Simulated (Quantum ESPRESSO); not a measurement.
## Run report: NiO$_{2}$, relaxation of cell and atoms

The run: relaxation of cell and atoms of NiO$_{2}$ (R-3m, 3 atoms in the cell). Method and program: Kohn-Sham DFT of a periodic cell, PBEsol with D3, GBRV 1.5 PBEsol, spin-polarised (Quantum ESPRESSO 7.5).

The structure derives from a Materials Project entry.

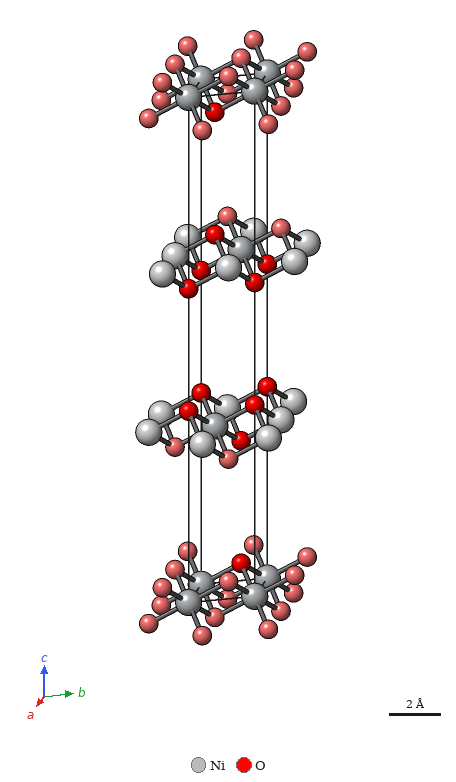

Fig. 1: The structure as given in the input (ball-and-stick view of the cell 3 times as large as that of the calculation, set on its symmetry axes, seen slightly off an axis; neighbours outside the cell are drawn fainter). An atom can appear more than once, as a periodic image. Near neighbours in the periodic cell (some may lie outside the picture): Ni has 6 O at 1.88 Å; O has 3 Ni at 1.88 Å.

Input:
```python
import numpy as np
from ase.calculators.espresso import Espresso, EspressoProfile
from ase.io import read

atoms = read('NiO2.xyz')
atoms.set_initial_magnetic_moments([1.0, 0.0, 0.0])

input_data = {
    'control': {'calculation': 'scf', 'prefix': 'pwscf', 'outdir': './tmp', 'tprnfor': True, 'tstress': True, 'disk_io': 'low'},
    'system': {'ecutwfc': 45.0, 'ecutrho': 360.0, 'nbnd': 25, 'occupations': 'smearing', 'smearing': 'fd', 'degauss': 0.00367493, 'nspin': 2, 'vdw_corr': 'grimme-d3', 'dftd3_version': 3},
    'electrons': {'conv_thr': 6e-10, 'electron_maxstep': 120, 'mixing_beta': 0.3},
}
pseudopotentials = {'O': 'o_pbesol_v1.2.uspp.F.UPF', 'Ni': 'ni_pbesol_v1.4.uspp.F.UPF'}
profile = EspressoProfile(command='mpirun -n 2 pw.x -nk 2', pseudo_dir='pseudo')
dft = Espresso(profile=profile, input_data=input_data, pseudopotentials=pseudopotentials, kpts=(5, 5, 5), koffset=(0, 0, 0))
atoms.calc = dft

from ase.optimize import LBFGS
from ase.filters import FrechetCellFilter
done = LBFGS(FrechetCellFilter(atoms), trajectory='opt.traj').run(fmax=0.02, steps=30)
print('converged', done)
print('cell (A)', np.round(atoms.cell.cellpar(), 5))
print(f'energy {atoms.get_potential_energy():.8f} eV')
print('forces (eV/A)')
print(np.round(atoms.get_forces(), 6))
print('stress (eV/A^3, Voigt)')
print(np.round(atoms.get_stress(), 8))
print(f'Fermi level {dft.get_fermi_level():.4f} eV')
```

File NiO2.xyz:
```
3
Lattice="1.4021288975 0.8095194964 6.9742947559 -1.4021288975 0.8095194964 6.9742947559 0.0000000000 -1.6190389928 6.9742947559" Properties=species:S:1:pos:R:3 pbc="T T T"
Ni     0.0000000000      0.0000000000      0.0000000000
O      0.0000000000      0.0000000000      7.9253584089
O      0.0000000000      0.0000000000     12.9975258588
```

Machine: 2 threads of Arm Neoverse V2, 24 GiB of memory available, shared host.

Launched with:
```bash
OMP_NUM_THREADS=1 python run.py
```

What the program printed:
```
Step          Energy          fmax
LBFGS:    0    -5543.340781        0.454047
LBFGS:    1    -5543.350240        0.268704
LBFGS:    2    -5543.356019        0.060456
LBFGS:    3    -5543.356120        0.047480
LBFGS:    4    -5543.356538        0.048807
LBFGS:    5    -5543.356505        0.047897
LBFGS:    6    -5543.356487        0.045537
LBFGS:    7    -5543.356310        0.070068
LBFGS:    8    -5543.356483        0.062558
LBFGS:    9    -5543.359610        0.121388
LBFGS:   10    -5543.362693        0.175617
LBFGS:   11    -5543.367632        0.250700
LBFGS:   12    -5543.371748        0.342073
LBFGS:   13    -5543.375227        0.411787
LBFGS:   14    -5543.380069        0.424969
LBFGS:   15    -5543.398959        0.264167
LBFGS:   16    -5543.413628        0.084793
LBFGS:   17    -5543.411826        0.044146
LBFGS:   18    -5543.414101        0.013345
converged True
cell (A) [ 5.02752  5.02752  5.02752 32.15659 32.15659 32.15659]
energy -5543.41410082 eV
forces (eV/A)
[[ 0.        0.        0.      ]
 [-0.        0.       -0.004796]
 [ 0.       -0.        0.004796]]
stress (eV/A^3, Voigt)
[ 0.00125145  0.00125145  0.00088327 -0.         -0.          0.        ]
Fermi level 7.3818 eV
```

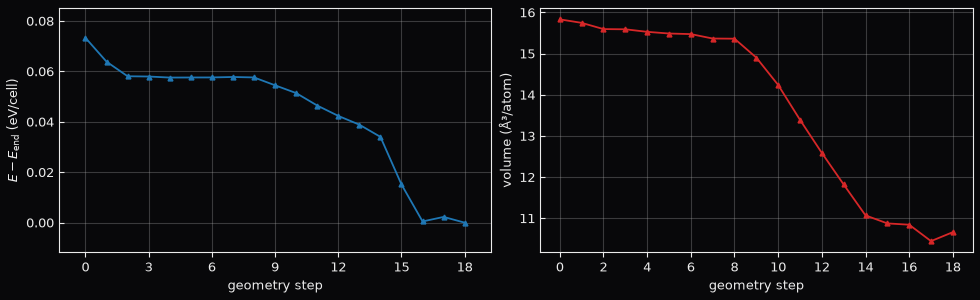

Fig. 2: Progress of the relaxation, step by step (steps are counted from 0).

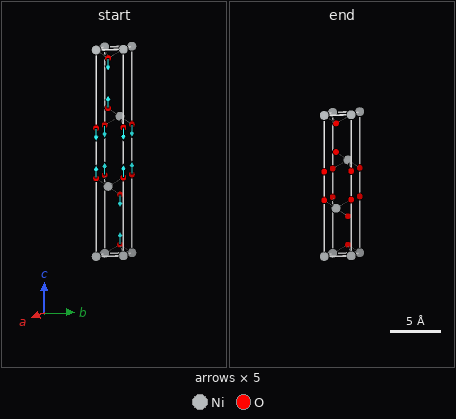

Fig. 3: Before (left) and after (right) the relaxation, at one scale (ball-and-stick view of the cell 3 times as large as that of the calculation, set on its symmetry axes, seen slightly off an axis). The teal arrows give the displacements (without the part carried along by the change of the cell), magnified 5 times. The largest moves relative to the cell, 0.29 Å, are those of O2 and O3. Ni stays in place. Cell: a = b 2.804 → 2.785 Å (−0.7 %), c 20.923 → 14.291 Å (−31.7 %). Volume −32.6 %. Among the contacts that change: Ni1–O2 1.878 → 1.860 Å. The space group stays R-3m (No. 166). The energy falls by 73.3 meV per cell of the calculation in 18 geometry steps. The largest force component goes from 0.45 to 0.0048 eV/Å. (Atoms are counted from 1 in the order of the input.)

Key numbers:

- outcome: converged
- space group (tolerance 0.01 Å): R-3m (166)
- electrons treated: 30
- free energy: −5543.4146 eV
- Fermi energy: 7.382 eV
- gap on the k-point mesh: 1.30 eV
- net moment of the cell: 0.00 μB
- integrated absolute moment: 0.00 μB
- pressure: −0.18 GPa
- final volume: 31.99 Å³
- largest force (length of the vector) at the end: 0.005 eV/Å
- final cell: a = 5.028 Å, b = 5.028 Å, c = 5.028 Å, α = 32.16°, β = 32.16°, γ = 32.16°
- wall time: 21 min (CPU time 42 min)
- peak memory: 0.5 GiB

Further notes kept with the run: SCF correction compared to forces is large. Points of doubt noted for this run: coarse mesh. Semilocal DFT without U tends to delocalise the d electrons of such compounds and to underestimate the gap.
